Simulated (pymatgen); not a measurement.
# HgS: X-ray and neutron lines compared

HgS, hexagonal, space group P6₃mc (No. 186), with a = 4.196 Å and c = 6.870 Å (computed by DFT). The two patterns below are simulations from the same structure, for Cu Kα radiation (1.5418 Å) and neutrons of 1.5402 Å (without magnetic scattering). The axis Q = 4π sin θ/λ doesn’t depend on the wavelength, so lines of the same planes stand at the same place.

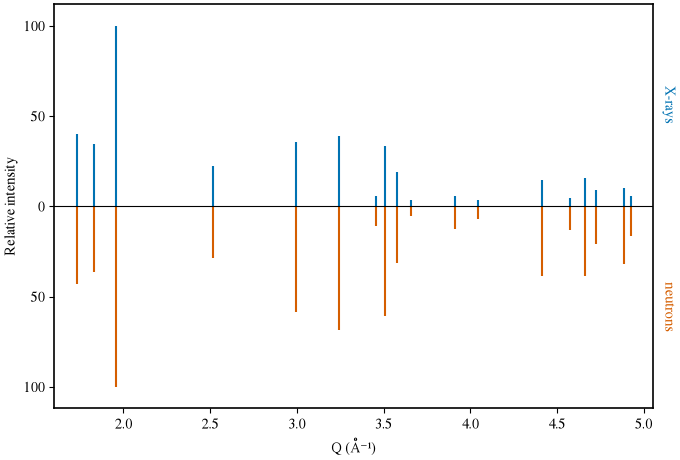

(101), at d = 3.212 Å, is the strongest line with both in the range shown. (103) goes from 39 % with X-rays to 69 % with neutrons. X-rays scatter from electrons, so Hg with 80 of them outweighs S with 16, and the atoms' scattering falls off towards high Q. Neutrons scatter from nuclei, without such a fall-off, and with scattering lengths that have nothing to do with the number of electrons: 12.7 fm for Hg and 2.8 fm for S. The X-ray pattern was computed with the atoms at rest, the neutron pattern with B factors of 0.4 to 0.8 Å². Both patterns are scaled to their strongest line in the range shown; lines under about 0.5 % are missing. Whether HgS takes this structure at room conditions isn't tested here.

Run times and hardware (pymatgen, HgS), all on 1 thread of Arm Neoverse V2, shared host:

| run | wall time |
| --- | --- |
| X-ray powder pattern | 1.2 s |
| neutron powder pattern | 1.2 s |
